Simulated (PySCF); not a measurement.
**Po⁷¹⁺, At⁷²⁺, Rn⁷³⁺: ionisation energies with spin-orbit coupling**

Aim: the ionisation energy of these ions from differences of total energies, at each level of theory, and how far each lands from the tabulated value where there is one.

The numbers are computed with PySCF 2.14.0 (two-component X2C-1e, generalised determinants), except any that are marked as measured or tabulated.

### 1 The atom as given

| Item | Value |
| --- | --- |
| Elements | polonium (Z = 84), astatine (Z = 85), radon (Z = 86) |
| Basis | one for each species, given in its step |
| Hamiltonian | two-component X2C-1e, Gaussian nucleus, no Breit or QED terms; spin-orbit coupling, run by run: off; screened by Boettger's factors |
| Core shells frozen in the correlated runs | 1s2 (for Po⁷¹⁺) |
| State 1 | Po⁷¹⁺: [Ne] 3s2 3p1; 3p1/2 filled at m_j = +1/2 |
| State 2 | At⁷²⁺: [Ne] 3s2 3p1; 3p1/2 filled at m_j = +1/2 |
| State 3 | Rn⁷³⁺: [Ne] 3s2 3p1; 3p1/2 filled at m_j = +1/2 |
| Needed too, but not shown | Po⁷²⁺ [Ne] 3s2 (1S), At⁷³⁺ [Ne] 3s2 (1S), Rn⁷⁴⁺ [Ne] 3s2 (1S) |
| Methods | GHF, GMP2 |

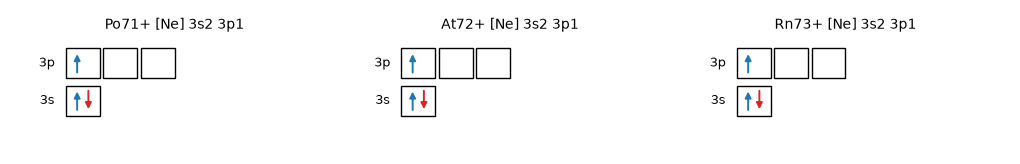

Outer shells as boxes.

A driver program built on PySCF's X2C-1e integrals ran all steps in one process from the settings above; there is no separate input file.

The integrals over 107 functions and the set-up took 0.41 s of CPU time.

### 2 Po⁷¹⁺

Basis: an even-tempered Gaussian basis (17 s from 26 bohr⁻², ratio 2.4; 14 p from 34 bohr⁻², ratio 2.4; 4 d from 110 bohr⁻², ratio 2.6; 4 f from 170 bohr⁻², ratio 2.6).

#### GHF (spin-free)

What it wrote:

```text
cycle= 1 E= -15710.2595160015  delta_E= -1.57e+04  |FDS-SDF|= 0.211
cycle= 2 E= -15710.2719787478  delta_E= -0.0125  |FDS-SDF|= 0.0109
cycle= 3 E= -15710.2720592599  delta_E= -8.05e-05  |FDS-SDF|= 0.00106
cycle= 4 E= -15710.2720683207  delta_E= -9.06e-06  |FDS-SDF|= 0.000827
cycle= 5 E= -15710.2720771537  delta_E= -8.83e-06  |FDS-SDF|= 0.000824
cycle= 6 E= -15710.2723513843  delta_E= -0.000274  |FDS-SDF|= 0.000836
cycle= 7 E= -15710.2724944584  delta_E= -0.000143  |FDS-SDF|= 0.000939
cycle= 8 E= -15710.2731012196  delta_E= -0.000607  |FDS-SDF|= 0.00731
cycle= 9 E= -15710.2732879936  delta_E= -0.000187  |FDS-SDF|= 0.0215
cycle= 10 E= -15710.2728878400  delta_E= 0.0004  |FDS-SDF|= 0.0694
cycle= 11 E= -15710.2729516951  delta_E= -6.39e-05  |FDS-SDF|= 0.067
cycle= 12 E= -15710.2736553322  delta_E= -0.000704  |FDS-SDF|= 0.0288
cycle= 13 E= -15710.2738132280  delta_E= -0.000158  |FDS-SDF|= 0.00593
cycle= 14 E= -15710.2738202490  delta_E= -7.02e-06  |FDS-SDF|= 0.000329
cycle= 15 E= -15710.2738202723  delta_E= -2.33e-08  |FDS-SDF|= 4.25e-05
cycle= 16 E= -15710.2738202727  delta_E= -4.17e-10  |FDS-SDF|= 1.12e-07
```

It used 8.6 s of CPU time after the integrals (shared host).

Occupied spinors (without spin-orbit coupling the j labels only name the start):

| spinor shell | electrons | mean energy (eV) | weight of the nominal j | rms radius (bohr) |
| --- | --- | --- | --- | --- |
| 1s1/2 | 2 | -100165.9 | 1.000 | 0.0175 |
| 2s1/2 | 2 | -23241.7 | 1.000 | 0.0695 |
| 2p1/2 | 2 | -20785.5 | 0.717 | 0.0643 |
| 2p3/2 | 4 | -20779.8 | 0.859 | 0.0644 |
| 3s1/2 | 2 | -9421.1 | 1.000 | 0.167 |
| 3p1/2 | 1 | -8741.1 | 0.884 | 0.166 |

M_J = 1/2, ⟨J²⟩ = 1.099, ⟨L²⟩ = 2.001, ⟨S²⟩ = 0.750.

#### GMP2 (spin-free)

The driver printed no log here.

It used 1.6 s of CPU time after the integrals (shared host).

With 11 electrons correlated and 46 very high virtual spinors dropped, the MP2 correlation energy is -0.51435 hartree. Largest pairs: 2p1/2-2p3/2 -0.1042, 2p3/2-2p3/2 -0.1017, 3s1/2-3s1/2 -0.0614, 2p3/2-2s1/2 -0.0465, 2p3/2-3s1/2 -0.0437.

#### GHF (screened spin-orbit)

What it wrote:

```text
cycle= 1 E= -15763.2586827824  delta_E= -1.58e+04  |FDS-SDF|= 0.893
cycle= 2 E= -15763.2880152875  delta_E= -0.0293  |FDS-SDF|= 0.0199
cycle= 3 E= -15763.2881344923  delta_E= -0.000119  |FDS-SDF|= 0.000982
cycle= 4 E= -15763.2881354654  delta_E= -9.73e-07  |FDS-SDF|= 5.37e-05
cycle= 5 E= -15763.2881354686  delta_E= -3.21e-09  |FDS-SDF|= 5.95e-06
```

It used 3.3 s of CPU time after the integrals (shared host).

Occupied spinors:

| spinor shell | electrons | mean energy (eV) | weight of the nominal j | rms radius (bohr) |
| --- | --- | --- | --- | --- |
| 1s1/2 | 2 | -100115.7 | 1.000 | 0.0175 |
| 2s1/2 | 2 | -23223.7 | 1.000 | 0.0696 |
| 2p1/2 | 2 | -22614.5 | 1.000 | 0.0586 |
| 2p3/2 | 4 | -20079.3 | 1.000 | 0.0668 |
| 3s1/2 | 2 | -9415.0 | 1.000 | 0.167 |
| 3p1/2 | 1 | -9231.8 | 1.000 | 0.157 |

M_J = 1/2, ⟨J²⟩ = 0.750, ⟨L²⟩ = 2.048, ⟨S²⟩ = 0.797.

#### GMP2 (screened spin-orbit)

This step left no log, only its results.

It used 0.93 s of CPU time after the integrals (shared host).

With 11 electrons correlated and 46 very high virtual spinors dropped, the MP2 correlation energy is -0.51273 hartree. Largest pairs: 2p1/2-2p3/2 -0.1010, 2p3/2-2p3/2 -0.1008, 3s1/2-3s1/2 -0.0521, 2p3/2-3s1/2 -0.0461, 2p3/2-2s1/2 -0.0456.

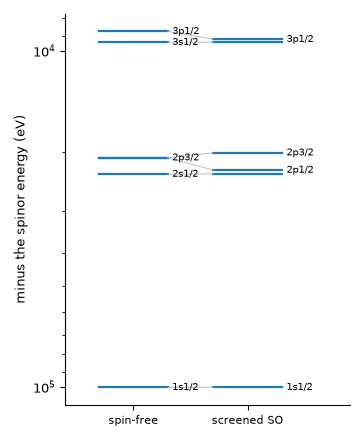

The highest 6 spinor levels of Po⁷¹⁺ on a logarithmic scale, without and with spin-orbit coupling.

### 3 At⁷²⁺: the ladder of methods

Basis: an uncontracted even-tempered set (17 s from 27 bohr⁻², ratio 2.4; 14 p from 35 bohr⁻², ratio 2.4; 4 d from 110 bohr⁻², ratio 2.6; 4 f from 170 bohr⁻², ratio 2.6).

#### GHF (spin-free)

What it wrote:

```text
cycle= 1 E= -16140.3415246055  delta_E= -1.61e+04  |FDS-SDF|= 0.215
cycle= 2 E= -16140.3543194874  delta_E= -0.0128  |FDS-SDF|= 0.0112
cycle= 3 E= -16140.3544035427  delta_E= -8.41e-05  |FDS-SDF|= 0.0011
cycle= 4 E= -16140.3544132500  delta_E= -9.71e-06  |FDS-SDF|= 0.000863
cycle= 5 E= -16140.3544227144  delta_E= -9.46e-06  |FDS-SDF|= 0.00086
cycle= 6 E= -16140.3547436651  delta_E= -0.000321  |FDS-SDF|= 0.000897
cycle= 7 E= -16140.3548697776  delta_E= -0.000126  |FDS-SDF|= 0.001
cycle= 8 E= -16140.3549746741  delta_E= -0.000105  |FDS-SDF|= 0.00162
cycle= 9 E= -16140.3558434842  delta_E= -0.000869  |FDS-SDF|= 0.0443
cycle= 10 E= -16140.3554904650  delta_E= 0.000353  |FDS-SDF|= 0.0618
cycle= 11 E= -16140.3554045652  delta_E= 8.59e-05  |FDS-SDF|= 0.0654
cycle= 12 E= -16140.3558621458  delta_E= -0.000458  |FDS-SDF|= 0.0433
cycle= 13 E= -16140.3562265307  delta_E= -0.000364  |FDS-SDF|= 0.00367
cycle= 14 E= -16140.3562294506  delta_E= -2.92e-06  |FDS-SDF|= 0.000377
cycle= 15 E= -16140.3562294799  delta_E= -2.93e-08  |FDS-SDF|= 8.51e-06
cycle= 16 E= -16140.3562294799  delta_E= -1.46e-11  |FDS-SDF|= 5.89e-07
```

It used 8.5 s of CPU time after the integrals (shared host).

Occupied spinors (without spin-orbit coupling the j labels only name the start):

| spinor shell | electrons | mean energy (eV) | weight of the nominal j | rms radius (bohr) |
| --- | --- | --- | --- | --- |
| 1s1/2 | 2 | -102959.6 | 1.000 | 0.0172 |
| 2s1/2 | 2 | -23940.6 | 1.000 | 0.0684 |
| 2p1/2 | 2 | -21360.7 | 0.718 | 0.0634 |
| 2p3/2 | 4 | -21354.8 | 0.859 | 0.0635 |
| 3s1/2 | 2 | -9703.6 | 1.000 | 0.164 |
| 3p1/2 | 1 | -8989.3 | 0.885 | 0.164 |

M_J = 1/2, ⟨J²⟩ = 1.095, ⟨L²⟩ = 2.001, ⟨S²⟩ = 0.750.

#### GMP2 (spin-free)

No log was kept for this step.

CPU time 1.6 s on a shared host, the integrals not counted.

With 11 electrons correlated and 44 very high virtual spinors dropped, the MP2 correlation energy is -0.51769 hartree. Largest pairs: 2p1/2-2p3/2 -0.1045, 2p3/2-2p3/2 -0.1020, 3s1/2-3s1/2 -0.0614, 2p3/2-2s1/2 -0.0467, 2p3/2-3s1/2 -0.0440.

#### GHF (screened spin-orbit)

What it wrote:

```text
cycle= 1 E= -16197.3691503026  delta_E= -1.62e+04  |FDS-SDF|= 0.931
cycle= 2 E= -16197.3997230582  delta_E= -0.0306  |FDS-SDF|= 0.0205
cycle= 3 E= -16197.3998475785  delta_E= -0.000125  |FDS-SDF|= 0.00102
cycle= 4 E= -16197.3998486066  delta_E= -1.03e-06  |FDS-SDF|= 5.53e-05
cycle= 5 E= -16197.3998486098  delta_E= -3.21e-09  |FDS-SDF|= 5.68e-06
```

CPU time 3.3 s on a shared host, the integrals not counted.

Occupied spinors:

| spinor shell | electrons | mean energy (eV) | weight of the nominal j | rms radius (bohr) |
| --- | --- | --- | --- | --- |
| 1s1/2 | 2 | -102906.0 | 1.000 | 0.0172 |
| 2s1/2 | 2 | -23921.5 | 1.000 | 0.0684 |
| 2p1/2 | 2 | -23299.8 | 1.000 | 0.0576 |
| 2p3/2 | 4 | -20617.7 | 1.000 | 0.0659 |
| 3s1/2 | 2 | -9697.2 | 1.000 | 0.165 |
| 3p1/2 | 1 | -9510.1 | 1.000 | 0.155 |

M_J = 1/2, ⟨J²⟩ = 0.750, ⟨L²⟩ = 2.050, ⟨S²⟩ = 0.800.

#### GMP2 (screened spin-orbit)

This step left no log, only its results.

It used 0.95 s of CPU time after the integrals (shared host).

With 11 electrons correlated and 44 very high virtual spinors dropped, the MP2 correlation energy is -0.51610 hartree. Largest pairs: 2p1/2-2p3/2 -0.1012, 2p3/2-2p3/2 -0.1010, 3s1/2-3s1/2 -0.0521, 2p3/2-3s1/2 -0.0465, 2p3/2-2s1/2 -0.0458.

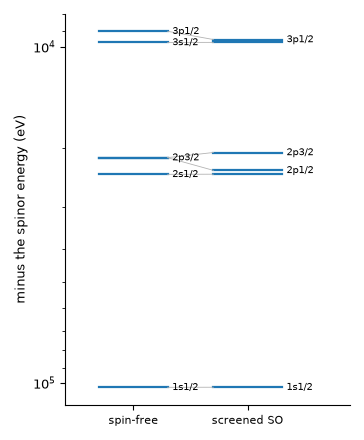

The highest 6 spinor levels of At⁷²⁺ on a logarithmic scale, without and with spin-orbit coupling.

### 4 Rn⁷³⁺: the ladder of methods

Basis: an even-tempered Gaussian basis (17 s from 28 bohr⁻², ratio 2.4; 14 p from 36 bohr⁻², ratio 2.4; 4 d from 120 bohr⁻², ratio 2.6; 4 f from 180 bohr⁻², ratio 2.6).

#### GHF (spin-free)

What it wrote:

```text
cycle= 1 E= -16577.9930494380  delta_E= -1.66e+04  |FDS-SDF|= 0.218
cycle= 2 E= -16578.0051156905  delta_E= -0.0121  |FDS-SDF|= 0.0108
cycle= 3 E= -16578.0051819782  delta_E= -6.63e-05  |FDS-SDF|= 0.000971
cycle= 4 E= -16578.0051894592  delta_E= -7.48e-06  |FDS-SDF|= 0.00077
cycle= 5 E= -16578.0051968789  delta_E= -7.42e-06  |FDS-SDF|= 0.000767
cycle= 6 E= -16578.0054119802  delta_E= -0.000215  |FDS-SDF|= 0.000766
cycle= 7 E= -16578.0055618389  delta_E= -0.00015  |FDS-SDF|= 0.000866
cycle= 8 E= -16578.0065284750  delta_E= -0.000967  |FDS-SDF|= 0.023
cycle= 9 E= -16578.0055376424  delta_E= 0.000991  |FDS-SDF|= 0.087
cycle= 10 E= -16578.0058081043  delta_E= -0.00027  |FDS-SDF|= 0.0772
cycle= 11 E= -16578.0065997838  delta_E= -0.000792  |FDS-SDF|= 0.0363
cycle= 12 E= -16578.0067864523  delta_E= -0.000187  |FDS-SDF|= 0.0161
cycle= 13 E= -16578.0068280530  delta_E= -4.16e-05  |FDS-SDF|= 0.00542
cycle= 14 E= -16578.0068333792  delta_E= -5.33e-06  |FDS-SDF|= 0.00012
cycle= 15 E= -16578.0068333818  delta_E= -2.55e-09  |FDS-SDF|= 8.58e-06
```

It used 8.1 s of CPU time after the integrals (shared host).

Occupied spinors (without spin-orbit coupling the j labels only name the start):

| spinor shell | electrons | mean energy (eV) | weight of the nominal j | rms radius (bohr) |
| --- | --- | --- | --- | --- |
| 1s1/2 | 2 | -105804.8 | 1.000 | 0.0169 |
| 2s1/2 | 2 | -24654.2 | 1.000 | 0.0673 |
| 2p1/2 | 2 | -21944.7 | 0.716 | 0.0625 |
| 2p3/2 | 4 | -21938.8 | 0.858 | 0.0626 |
| 3s1/2 | 2 | -9991.7 | 1.000 | 0.162 |
| 3p1/2 | 1 | -9241.3 | 0.882 | 0.162 |

M_J = 1/2, ⟨J²⟩ = 1.105, ⟨L²⟩ = 2.001, ⟨S²⟩ = 0.750.

#### GMP2 (spin-free)

The driver printed no log here.

It used 1.6 s of CPU time after the integrals (shared host).

With 11 electrons correlated and 44 very high virtual spinors dropped, the MP2 correlation energy is -0.51451 hartree. Largest pairs: 2p1/2-2p3/2 -0.1047, 2p3/2-2p3/2 -0.1024, 3s1/2-3s1/2 -0.0598, 2p3/2-2s1/2 -0.0470, 2p3/2-3s1/2 -0.0444.

#### GHF (screened spin-orbit)

What it wrote:

```text
cycle= 1 E= -16639.3242246080  delta_E= -1.66e+04  |FDS-SDF|= 0.972
cycle= 2 E= -16639.3548718577  delta_E= -0.0306  |FDS-SDF|= 0.0206
cycle= 3 E= -16639.3549740716  delta_E= -0.000102  |FDS-SDF|= 0.000885
cycle= 4 E= -16639.3549747701  delta_E= -6.98e-07  |FDS-SDF|= 5.01e-05
cycle= 5 E= -16639.3549747725  delta_E= -2.44e-09  |FDS-SDF|= 4.75e-06
```

It used 3.3 s of CPU time after the integrals (shared host).

Occupied spinors:

| spinor shell | electrons | mean energy (eV) | weight of the nominal j | rms radius (bohr) |
| --- | --- | --- | --- | --- |
| 1s1/2 | 2 | -105747.7 | 1.000 | 0.0169 |
| 2s1/2 | 2 | -24633.8 | 1.000 | 0.0673 |
| 2p1/2 | 2 | -23999.8 | 1.000 | 0.0566 |
| 2p3/2 | 4 | -21163.6 | 1.000 | 0.0650 |
| 3s1/2 | 2 | -9984.9 | 1.000 | 0.162 |
| 3p1/2 | 1 | -9794.0 | 1.000 | 0.152 |

M_J = 1/2, ⟨J²⟩ = 0.750, ⟨L²⟩ = 2.053, ⟨S²⟩ = 0.802.

#### GMP2 (screened spin-orbit)

No log was kept for this step.

It used 0.94 s of CPU time after the integrals (shared host).

With 11 electrons correlated and 44 very high virtual spinors dropped, the MP2 correlation energy is -0.51369 hartree. Largest pairs: 2p1/2-2p3/2 -0.1015, 2p3/2-2p3/2 -0.1013, 3s1/2-3s1/2 -0.0505, 2p3/2-3s1/2 -0.0469, 2p3/2-2s1/2 -0.0460.

### 5 Differences of total energies

Ionisation energy: Po⁷¹⁺ [Ne] 3s2 3p1 [3p1/2^1, M_J = 1/2] → Po⁷²⁺ [Ne] 3s2.

| method | value (eV) | less the reference (eV) |
| --- | --- | --- |
| GHF (spin-free) | 8740.5 | -479.5 |
| GMP2 (spin-free) | 8741.2 | -478.8 |
| GHF (screened spin-orbit) | 9231.1 | +11.1 |
| GMP2 (screened spin-orbit) | 9231.0 | +11.0 |

Reference: 9220 ± 60 eV (theoretical estimate listed by NIST; NIST Atomic Spectra Database, ionization energies). For this ion Breit and QED terms and the two-electron picture change, all absent here, are large against electron correlation. The spin-free rows have the spin-orbit operator switched off.

Ionisation energy: At⁷²⁺ [Ne] 3s2 3p1 [3p1/2^1, M_J = 1/2] → At⁷³⁺ [Ne] 3s2.

| method | value (eV) | less the reference (eV) |
| --- | --- | --- |
| GHF (spin-free) | 8988.6 | -511.4 |
| GMP2 (spin-free) | 8989.4 | -510.6 |
| GHF (screened spin-orbit) | 9509.4 | +9.4 |
| GMP2 (screened spin-orbit) | 9509.3 | +9.3 |

Reference: 9500 ± 70 eV (theoretical estimate listed by NIST; NIST Atomic Spectra Database, ionization energies). For this ion Breit and QED terms and the two-electron picture change, all absent here, are large against electron correlation. The spin-free rows have the spin-orbit operator switched off.

Ionisation energy: Rn⁷³⁺ [Ne] 3s2 3p1 [3p1/2^1, M_J = 1/2] → Rn⁷⁴⁺ [Ne] 3s2.

| method | value (eV) | less the reference (eV) |
| --- | --- | --- |
| GHF (spin-free) | 9240.6 | -539.4 |
| GMP2 (spin-free) | 9241.3 | -538.7 |
| GHF (screened spin-orbit) | 9793.2 | +13.2 |
| GMP2 (screened spin-orbit) | 9793.1 | +13.1 |

Reference: 9780 ± 90 eV (theoretical estimate listed by NIST; NIST Atomic Spectra Database, ionization energies). For this ion Breit and QED terms and the two-electron picture change, all absent here, are large against electron correlation. The spin-free rows have the spin-orbit operator switched off.

The differences also use runs on Po⁷²⁺ [Ne] 3s2 (1S), At⁷³⁺ [Ne] 3s2 (1S), Rn⁷⁴⁺ [Ne] 3s2 (1S), which are not shown here.

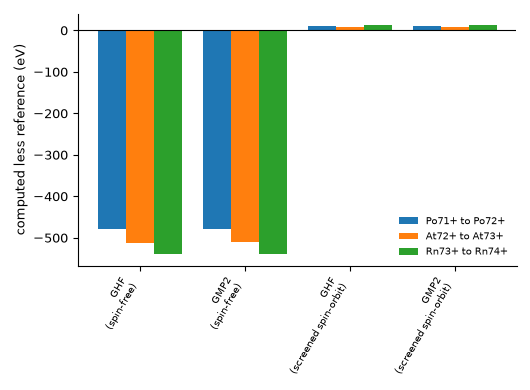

Computed less reference values by method, where the reference is not like for like or is itself uncertain.

### 6 Results

```
                quantity                                                                              value
ionisation energy, Po⁷¹⁺  GHF (spin-free) 8740.5, GMP2 (screened spin-orbit) 9231.0 eV; reference 9220 ± 60
ionisation energy, At⁷²⁺  GHF (spin-free) 8988.6, GMP2 (screened spin-orbit) 9509.3 eV; reference 9500 ± 70
ionisation energy, Rn⁷³⁺  GHF (spin-free) 9240.6, GMP2 (screened spin-orbit) 9793.1 eV; reference 9780 ± 90
```

In words: For the first difference the methods span 490.58 eV, from GHF (spin-free) (8740.5) to GHF (screened spin-orbit) (9231.1). The reference is uncertain or not like for like (spin-orbit coupling or other relativistic terms), so no ranking of close methods is drawn. Spin-orbit coupling moves the first difference by +489.791 eV at GMP2. The basis is finite, and no extrapolation was made.
